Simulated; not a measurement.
Geometry relaxation of Ta$_{2}$Si

System: Ta$_{2}$Si (I4/mcm, 6 atoms in the cell).
Method: DFT PBE, scalar-relativistic, plane waves, PAW, no spin polarisation.

The structure derives from a Materials Project entry. It belongs to a series of runs on one base structure; here: the database's cell, atoms relaxed. Figures and captions count atoms from 1; the log counts them from 0 in places.

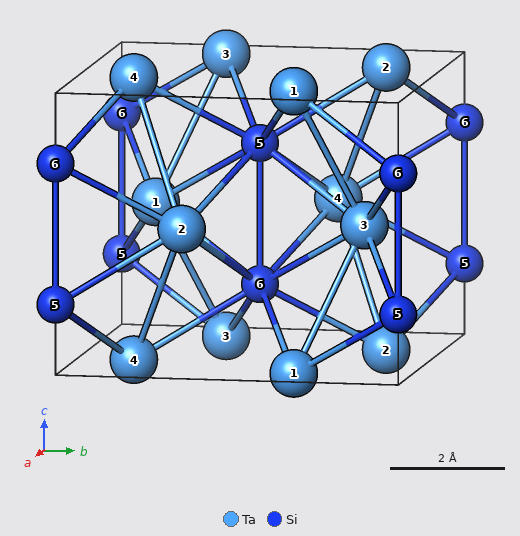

The starting structure (ball-and-stick view of the cell 2 times as large as that of the calculation, set on its symmetry axes, seen slightly off an axis; atoms are numbered from 1 in the order of the input).

## The input
```yaml
crystal:
  lattice:
    - [-3.0877629443, 3.0877629443, 2.5236412193]
    - [3.0877629443, -3.0877629443, 2.5236412193]
    - [3.0877629443, 3.0877629443, -2.5236412193]
  atoms:
    - { symbol: Ta, position: [0.66359321, 0.83640679, 0.5] }
    - { symbol: Ta, position: [0.83640679, 0.33640679, 0.17281358] }
    - { symbol: Ta, position: [0.33640679, 0.16359321, 0.5] }
    - { symbol: Ta, position: [0.16359321, 0.66359321, 0.82718642] }
    - { symbol: Si, position: [0.25, 0.25, 0.0] }
    - { symbol: Si, position: [0.75, 0.75, 0.0] }
basis:
  ecutwfc: 420
kpoints:
  mp_grid: { grid: [10, 10, 10] }
hamiltonian:
  xc: pbe
scf:
  occupations: { method: gaussian, width: 0.1 }
output:
  forces: true
  stress: true
  eigenvalues: true
  write_density: true
  write_potential: true
  elf: true
  volumetric_format: npy
relax:
  adjacent_minimum: "off"
  f_tol: 0.01
  max_steps: 40
```

Run on 1 thread of AMD EPYC 7571, 32 GiB of memory available, shared host.

Launch command:
```bash
dft run input.yaml --threads 1 --pin off --max-ram 2560MiB --backend cpu --events-out ev --progress --plain --runs-dir out
```

## The program's output
```
Warning: output.stress: scf.convergence.dr2_threshold = 1e-7 eV (the SCF's general default) is looser than the 6e-10 eV advised for a printed stress (1e-10 eV for each atom of the cell: 6). What an SCF threshold leaves in a stress goes as its square root, and in the free energy as the threshold itself, and one threshold admits the most on a small cell: of the crystals measured, under no hybrid functional and no lock of the moments, on runs that ended without the residual-converged pass, on stresses that held no estimate of that error, the worst erred by over 100 MPa in a component at 1e-7 eV an atom and by under 5 at 1e-10. Every solve of this run answers to scf.convergence.dr2_threshold, and the tensor of one is reported: a single SCF on the reported geometry and on this run's grids (its basis.xc_grid and basis.ecutrho_ratio typed), with scf.convergence.dr2_threshold at 6e-10 eV or tighter, prints it and tightens no other solve. Else set scf.convergence.dr2_threshold to 6e-10 eV or tighter. The threshold is an SCF's pass mark: one that does not reach it within its budget of iterations ends unconverged, or closes short of it on a stop that the run arms, and scf.convergence.dr2_threshold's page says what that costs each kind of run
Engine: dft, x86_64-unknown-linux-gnu
Pseudopotentials: kind: paw
Pseudopotential: Ta, paw, valence charge 13, recommended cutoff 420 eV (normal), Ta.paw
Pseudopotential: Si, paw, valence charge 4, recommended cutoff 420 eV (normal), Si.paw
Functional definition: PBE
  parameter kappa = 0.804
  parameter beta = 0.06672455060314922
  exchange = pbe_x(kappa = kappa, mu = beta*pi^2/3)
  correlation = pbe_c(beta = beta)
Crystal: 6 atoms, lattice volume = 96.244 Å³
Basis set: ecut = 420 eV, 1945 PW (Γ), exchange–correlation on 72×72×72 points (8 copies of the dense FFT grid, shifted against one another)
Bands: 36, of which v1, the nominal top of the filled ones, is band 30 counted from 1 (29 counted from 0)
Symmetry: 16 space group operations
Space group: I4/mcm (ITA 140), of the structure as read, at distance tolerance 4.6e-5 Å
k-points: 102 of 1000
Non-local potential: Ta, projectors of the file, l = 0: 3, l = 1: 2, l = 2: 2, l = 3: 1
Non-local potential: Si, projectors of the file, l = 0: 2, l = 1: 2, l = 2: 2
PAW form: soft (Blöchl's): semilocal exchange-correlation on the pseudo side does not see the compensation charge
PAW one-centre angular grid: Ta, 590 points (default); XC on 64 Gauss nodes
PAW one-centre angular grid: Si, 110 points (default); XC on 64 Gauss nodes
Initial density: superposition of atomic densities (neutral atoms: chi_scale 0, normalization atom), corrected by the library's trained network
Initial wavefunctions: pseudopotential atomic-orbital guess
Functional: x = pbe(κ = 0.804, μ = 0.2195149727645171), c = pbe(β = 0.06672455060314922)
SCF iter   1: F=—  HF=-41003.990617 eV  |F-HF|=—  |Δ(HF+E_count)|=         —  Δρ=3.12e-3  dr2=7.02e-3  ethr=1.77e-3  ⟨swp⟩=5.6  Hψ=15504  notcnv=0
preconditioner: auto → Kerker (q_TF=auto, 2.522 Å⁻¹)  [metal: Δε(μ)=0.020 eV  Ē_g=5.463 eV  σ=0.100 eV  W_gap=0.11  n_scr=18 (ndim 8)  ℏωp=20.0 eV  f_vac=0.000  D(μ)=3.13/eV (n_scr^D=16)]
SCF iter   2: F=—  HF=-41003.990103 eV  |F-HF|=—  |Δ(HF+E_count)|=   5.14e-4  Δρ=1.95e-3  dr2=3.19e-3  ethr=1.17e-5  ⟨swp⟩=2.1  Hψ=6429  notcnv=0  defer=1
SCF iter   3: F=—  HF=-41003.989843 eV  |F-HF|=—  |Δ(HF+E_count)|=   2.60e-4  Δρ=2.95e-4  dr2=1.34e-4  ethr=5.32e-6  ⟨swp⟩=2.0  Hψ=4918  notcnv=0  defer=1
SCF iter   4: F=—  HF=-41003.989822 eV  |F-HF|=—  |Δ(HF+E_count)|=   2.13e-5  Δρ=1.28e-4  dr2=2.28e-5  ethr=2.23e-7  ⟨swp⟩=2.0  Hψ=4965  notcnv=0  defer=1
iter 5 did not close the SCF: its close was put off for the readings that it lacked (scf_convergence_deferred on its scf_iter line)
SCF iter   5: F=-41003.989818 eV  HF=-41003.989818 eV  |F-HF|=2.03e-7  |Δ(HF+E_count)|=   4.18e-6  Δρ=1.58e-5  dr2=3.31e-7  ethr=3.80e-8  ⟨swp⟩=2.0  Hψ=5012  notcnv=0  defer=1
SCF iter   6: F=-41003.989818 eV  HF=-41003.989818 eV  |F-HF|=1.31e-9  |Δ(HF+E_count)|=   5.06e-8  Δρ=2.26e-6  dr2=3.92e-9  ethr=5.51e-10  ⟨swp⟩=10.6  Hψ=25647  notcnv=0
SCF 1 converged in 6 iterations: F = -41003.989818 eV  dr2 = 3.92e-9
  greatest PAW one-centre occupation: 0.999 electrons in one spin orbital (limit 2), on the Ta atom at site 3 (counted from 0), in its partial waves of l = 0
relax step   1: F+E_penalty+E_count = -41003.98981772 eV  Δ(F+E_penalty+E_count) = +0.000e0 eV  max|allowed force component| = 5.134e-2 eV/Å  Δτ_max = 0.0000 Å  (6 SCF iters, dr2 threshold 2.50e-6 eV, accepted)
Initial density: handed on by an earlier stage of this run
Initial wavefunctions: those handed on with the density
iter 1 solved again at ethr=8.39e-6 eV; its pass at ethr=3.10e-3 eV (dr2=5.03e-3 eV) is discarded
SCF iter   1: F=—  HF=-41003.986949 eV  |F-HF|=—  |Δ(HF+E_count)|=         —  Δρ=1.71e-3  dr2=4.68e-3  ethr=8.39e-6  ⟨swp⟩=2.0  Hψ=10788  notcnv=0  defer=84
preconditioner: auto → Kerker (q_TF=auto, 2.522 Å⁻¹)  [metal: Δε(μ)=0.008 eV  Ē_g=5.443 eV  σ=0.100 eV  W_gap=0.04  n_scr=18 (ndim 8)  ℏωp=20.0 eV  f_vac=0.000  D(μ)=3.31/eV (n_scr^D=18)]
SCF iter   2: F=—  HF=-41003.986228 eV  |F-HF|=—  |Δ(HF+E_count)|=   7.22e-4  Δρ=1.01e-3  dr2=1.72e-3  ethr=7.81e-6  ⟨swp⟩=1.0  Hψ=3583  notcnv=0  defer=84
SCF iter   3: F=—  HF=-41003.985818 eV  |F-HF|=—  |Δ(HF+E_count)|=   4.10e-4  Δρ=1.20e-4  dr2=1.26e-5  ethr=2.86e-6  ⟨swp⟩=2.0  Hψ=4785  notcnv=0  defer=84
SCF iter   4: F=—  HF=-41003.985816 eV  |F-HF|=—  |Δ(HF+E_count)|=   2.31e-6  Δρ=1.56e-5  dr2=2.26e-7  ethr=2.10e-8  ⟨swp⟩=2.1  Hψ=5450  notcnv=0  defer=84
SCF iter   5: F=-41003.985816 eV  HF=-41003.985816 eV  |F-HF|=5.96e-9  |Δ(HF+E_count)|=   5.28e-9  Δρ=4.18e-6  dr2=1.58e-8  ethr=2.75e-10  ⟨swp⟩=13.1  Hψ=26563  notcnv=0
SCF 2 converged in 5 iterations: F = -41003.985816 eV  dr2 = 1.58e-8
relax step   2: F+E_penalty+E_count = -41003.98581577 eV  Δ(F+E_penalty+E_count) = +4.002e-3 eV  max|allowed force component| = 1.465e-1 eV/Å  Δτ_max = 0.0146 Å  (5 SCF iters, dr2 threshold 1.65e-7 eV, rejected (line search))
SCF iter   1: F=—  HF=-41003.990944 eV  |F-HF|=—  |Δ(HF+E_count)|=         —  Δρ=1.25e-3  dr2=2.52e-3  ethr=4.17e-5  ⟨swp⟩=2.0  Hψ=6896  notcnv=0  defer=42
preconditioner: auto → Kerker (q_TF=auto, 2.522 Å⁻¹)  [metal: Δε(μ)=0.009 eV  Ē_g=5.455 eV  σ=0.100 eV  W_gap=0.05  n_scr=18 (ndim 8)  ℏωp=20.0 eV  f_vac=0.000  D(μ)=3.18/eV (n_scr^D=16)]
SCF iter   2: F=—  HF=-41003.990576 eV  |F-HF|=—  |Δ(HF+E_count)|=   3.68e-4  Δρ=7.38e-4  dr2=9.22e-4  ethr=4.20e-6  ⟨swp⟩=1.0  Hψ=4490  notcnv=0  defer=41
SCF iter   3: F=—  HF=-41003.990354 eV  |F-HF|=—  |Δ(HF+E_count)|=   2.22e-4  Δρ=8.83e-5  dr2=7.53e-6  ethr=1.54e-6  ⟨swp⟩=2.0  Hψ=4759  notcnv=0  defer=41
SCF iter   4: F=—  HF=-41003.990352 eV  |F-HF|=—  |Δ(HF+E_count)|=   2.52e-6  Δρ=1.24e-5  dr2=1.26e-7  ethr=1.25e-8  ⟨swp⟩=2.0  Hψ=5344  notcnv=0  defer=41
SCF iter   5: F=-41003.990352 eV  HF=-41003.990352 eV  |F-HF|=2.79e-9  |Δ(HF+E_count)|=   8.45e-9  Δρ=3.45e-6  dr2=1.01e-8  ethr=1.67e-10  ⟨swp⟩=12.9  Hψ=25364  notcnv=0
SCF 3 converged in 5 iterations: F = -41003.990352 eV  dr2 = 1.01e-8
  greatest PAW one-centre occupation: 0.999 electrons in one spin orbital (limit 2), on the Ta atom at site 2 (counted from 0), in its partial waves of l = 0
relax step   3: F+E_penalty+E_count = -41003.99035175 eV  Δ(F+E_penalty+E_count) = -5.340e-4 eV  max|allowed force component| = 3.018e-3 eV/Å  Δτ_max = 0.0039 Å  (5 SCF iters, accepted)
```

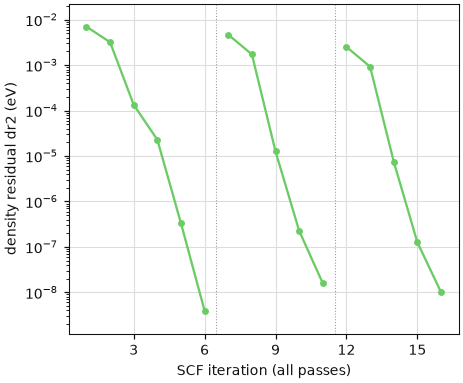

Convergence of the self-consistent field: density residual dr2 against the SCF iteration. The dotted lines part the SCF passes of the relaxation: geometry steps, rejected trials and re-solves on a re-selected basis. The passes take 6, 5 and 5 iterations.

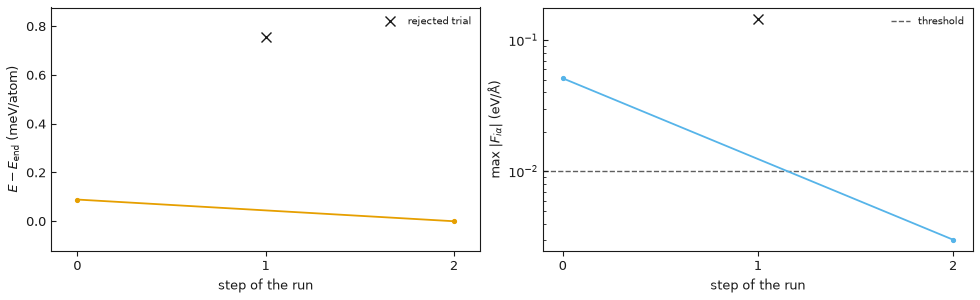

Progress of the relaxation, step by step (the first geometry is step 0 here and step 1 in the log). The atoms keep their places (all moves are under 0.005 Å). The cell doesn't change. Distances before and after: Ta1–Ta3 2.857 → 2.850 Å. The space group stays I4/mcm (No. 140). After 2 geometry steps the energy has fallen by 0.1 meV per atom. The largest force component goes from 0.051 to 0.003 eV/Å. The line search rejected the trial step at point 1 (counted from 0) and went back. (Atoms are counted from 1 in the order of the input.)

```
SCF converged after 5 iterations
Free energy (F): -41003.990352 eV
Harris-Foulkes:  -41003.990352 eV  (|F-HF|=2.79e-9)
Internal energy: -41003.974377 eV  (E = F + TS)
E sigma→0 (E₀):  -41003.982364 eV
Entropy (-TS):   -0.015975 eV (-2.662 meV/atom)
Fermi energy:    17.583818 eV
--- Per-component energies (eV) ---
  E_band       = -417.481941
  E_kinetic    = 1553.546289
  E_local      = -2486.920150  (includes V_loc(G=0)·N_el)
  E_nonlocal   = 108.332677
  E_hartree    = 891.296107
  E_xc         = -989.877239
  E_vxc        = -917.208066  (∫ρ·V_xc dr)
  E_paw        = -34612.534249  (= ΣΔE_a)
  E_vpaw       = -457.823907  (= ΣTr[D̂ρ^β])
  E_aug_tail   = 0.000619  (compensation charges beyond the density's cutoff)
  E_ewald      = -5467.818431
  E_smearing   = -0.015975  (= −TS)
  E_closure    = -0.000000  (closes the sum)
  Σ components = -41003.990352   (vs F -41003.990352, Δ=0.00e0)
--- Forces (eV/Å), atoms counted from 1 ---
  atom   1  Ta    -0.00301794     0.00301794    -0.00000000
  atom   2  Ta    -0.00301794    -0.00301794     0.00000000
  atom   3  Ta     0.00301794    -0.00301794    -0.00000000
  atom   4  Ta     0.00301794     0.00301794     0.00000000
  atom   5  Si     0.00000000     0.00000000     0.00000000
  atom   6  Si     0.00000000    -0.00000000     0.00000000
  max |Σ_I F_I| component: 1.25e-16 eV/Å
--- Stress (GPa, compression-positive) ---
        2.455044       0.000000      -0.000000
        0.000000       2.455044      -0.000000
       -0.000000      -0.000000       3.291458
  P = ⅓ Tr σ = 2.7338 GPa (27.338 kbar)
--- Band table (eV; the first three rows and the last of 102) ---
  k-point 0: bands = ["-50.2164", "-50.1785", "-50.1365", "-50.1365", "-16.9263", "-16.9263", "-16.9239", "-16.8704", "-16.8704", "-16.8438", "-16.8286", "-16.7238", "-16.5985", "-16.3511", "-16.3342", "-16.3342", "5.5240", "10.1264", "12.5909", "12.8028", "13.2888", "13.2888", "15.0408", "15.0408", "15.0577", "15.0577", "15.1077", "15.5605", "17.7888", "17.8278", "18.4965", "18.8906", "18.8906", "19.1438", "19.1438", "19.2655"]
  k-point 1: bands = ["-50.2150", "-50.1784", "-50.1379", "-50.1365", "-16.9520", "-16.9267", "-16.9009", "-16.8812", "-16.8706", "-16.8286", "-16.8215", "-16.7297", "-16.5845", "-16.3540", "-16.3483", "-16.3348", "5.6069", "10.1810", "12.3534", "12.3781", "13.5116", "13.6882", "14.8422", "14.9484", "15.0372", "15.0576", "15.1788", "15.5825", "17.5620", "17.8672", "18.4015", "18.5262", "18.7533", "19.2527", "19.5994", "19.6422"]
  k-point 2: bands = ["-50.2112", "-50.1781", "-50.1421", "-50.1365", "-16.9650", "-16.9244", "-16.9058", "-16.8901", "-16.8712", "-16.8073", "-16.7937", "-16.7442", "-16.5501", "-16.3855", "-16.3629", "-16.3365", "5.8408", "10.3346", "11.7171", "12.0455", "13.8495", "13.8693", "14.6886", "14.8962", "15.0349", "15.0901", "15.3146", "15.3669", "17.3942", "17.9635", "18.1092", "18.2127", "18.3963", "19.6413", "20.1010", "20.4022"]
  k-point 101: bands = ["-50.1717", "-50.1717", "-50.1636", "-50.1609", "-17.0816", "-17.0363", "-16.9145", "-16.8352", "-16.8352", "-16.7472", "-16.6841", "-16.6224", "-16.4676", "-16.4676", "-16.4293", "-16.4293", "7.5550", "10.4105", "11.2447", "11.2447", "11.8087", "13.9536", "13.9536", "14.2907", "15.3275", "16.1173", "16.5146", "16.5622", "16.5760", "16.5760", "17.3573", "17.8095", "18.2884", "18.2884", "20.3118", "21.0402"]
--- Relaxed structure (3 steps of the walk, 2 accepted, 0 SCFs on fresh bases) ---
  F+E_penalty+E_count = -41003.99035175 eV   max|allowed force component| = 3.018e-3 eV/Å
  atoms:
    - { symbol: Ta, position: [0.6631446289006452, 0.8368553710993547, 0.4999999999999999] }
    - { symbol: Ta, position: [0.8368553710993548, 0.3368553710993549, 0.17371074219870974] }
    - { symbol: Ta, position: [0.33685537109935487, 0.16314462890064507, 0.49999999999999994] }
    - { symbol: Ta, position: [0.16314462890064507, 0.6631446289006453, 0.8262892578012904] }
    - { symbol: Si, position: [0.25, 0.25, 2.1064858766735392e-35] }
    - { symbol: Si, position: [0.75, 0.75, 1.8055593228630336e-35] }
```

## Trajectory as extended XYZ (Å, eV, eV/Å), 3 frames, from step=1 to step=3
```
6
Lattice="-3.0878 3.0878 2.5236 3.0878 -3.0878 2.5236 3.0878 3.0878 -2.5236" Properties=species:S:1:pos:R:3:forces:R:3 step=1 energy=-41003.98982
Ta    2.0775    1.0103    2.5236    0.0513  -0.0513   0.0000
Ta   -1.0103    2.0775    2.5236    0.0513   0.0513   0.0000
Ta    1.0103    2.0775    0.0000   -0.0513   0.0513   0.0000
Ta    4.0980    1.0103    0.0000   -0.0513  -0.0513   0.0000
Si    0.0000    0.0000    1.2618    0.0000   0.0000   0.0000
Si    0.0000    0.0000    3.7855    0.0000   0.0000   0.0000
6
Lattice="-3.0878 3.0878 2.5236 3.0878 -3.0878 2.5236 3.0878 3.0878 -2.5236" Properties=species:S:1:pos:R:3:forces:R:3 step=2 energy=-41003.98582 accepted=F
Ta    2.0878    1.0000    2.5236   -0.1465   0.1465   0.0000
Ta   -1.0000    2.0878    2.5236   -0.1465  -0.1465   0.0000
Ta    1.0000    2.0878    0.0000    0.1465  -0.1465   0.0000
Ta    4.0877    1.0000    0.0000    0.1465   0.1465   0.0000
Si    0.0000    0.0000    1.2618    0.0000   0.0000   0.0000
Si    0.0000    0.0000    3.7855    0.0000   0.0000   0.0000
6
Lattice="-3.0878 3.0878 2.5236 3.0878 -3.0878 2.5236 3.0878 3.0878 -2.5236" Properties=species:S:1:pos:R:3:forces:R:3 step=3 energy=-41003.99035
Ta    2.0803    1.0075    2.5236   -0.0030   0.0030   0.0000
Ta   -1.0075    2.0803    2.5236   -0.0030  -0.0030   0.0000
Ta    1.0075    2.0803    0.0000    0.0030  -0.0030   0.0000
Ta    4.0953    1.0075    0.0000    0.0030   0.0030   0.0000
Si    0.0000    0.0000    1.2618    0.0000   0.0000   0.0000
Si    0.0000    0.0000    3.7855    0.0000   0.0000   0.0000
```

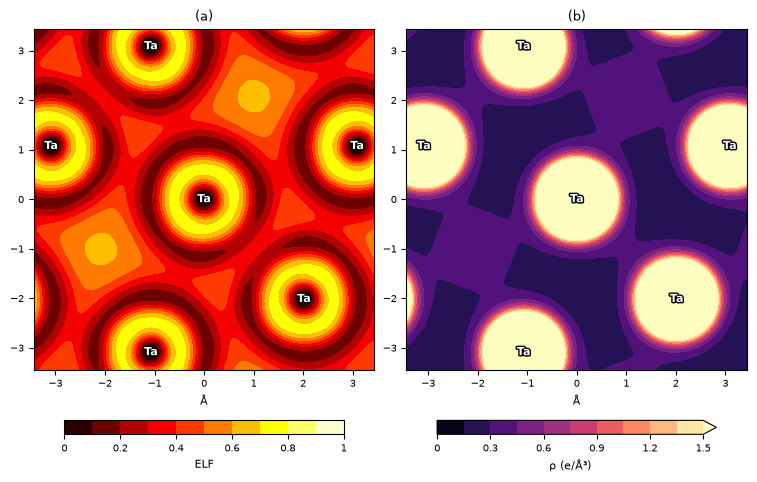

(a) electron localisation function; (b) valence pseudo-density on the (001) plane of the conventional cell. The section cuts through Ta sites. Ta–Ta (2.85 Å): ρ is about 0.32 e/Å³ halfway; the ELF is about 0.35 at the midpoint (no shared electron pair). Away from the nuclei the density in this plane falls to 0.2 e/Å³ at its lowest. The strong features right at Ta lie inside the PAW spheres (semicore, d or f shells) and say nothing about bonding. In a PAW calculation such maps are meaningful between the atoms, not at the nuclei.

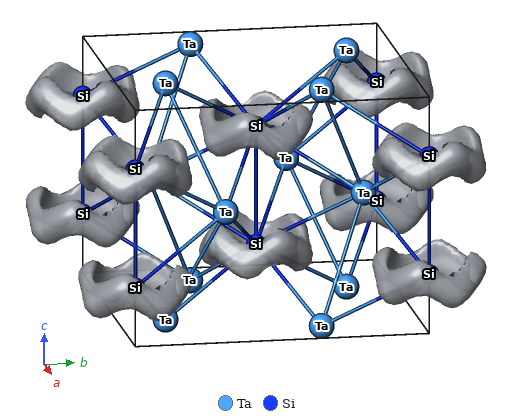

Isosurface of the ELF at 0.7 (grey), seen slightly off an axis. Core shells and regions of very low density are left out. Sticks mark near contacts. The outline is the cell set on symmetry axes. Along the contacts the grid gives the following. Si–Si (2.52 Å): the ELF peaks at about 0.65 between the atoms. Ta–Si (2.63 Å): the ELF is about 0.30 at the midpoint.

## Results in brief

| quantity | value |
| --- | --- |
| outcome | converged |
| space group (tolerance 0.01 Å) | I4/mcm (140) |
| electrons treated | 60 |
| free energy | −41003.9904 eV |
| Fermi energy | 17.584 eV |
| gap on the k-point mesh | none (metallic) |
| pressure | 2.73 GPa |
| final volume | 96.24 Å³ |
| largest force (length of the vector) at the end | 0.004 eV/Å |
| final cell | a = 5.044 Å, b = 5.044 Å, c = 5.044 Å, α = 104.50°, β = 104.50°, γ = 119.95° |
| wall time | 1.9 min |
| peak memory | 0.61 GiB |

## Notes

The program warns: the SCF threshold is looser than advised for the printed stress. Spin–orbit coupling is left out, which matters for Ta.
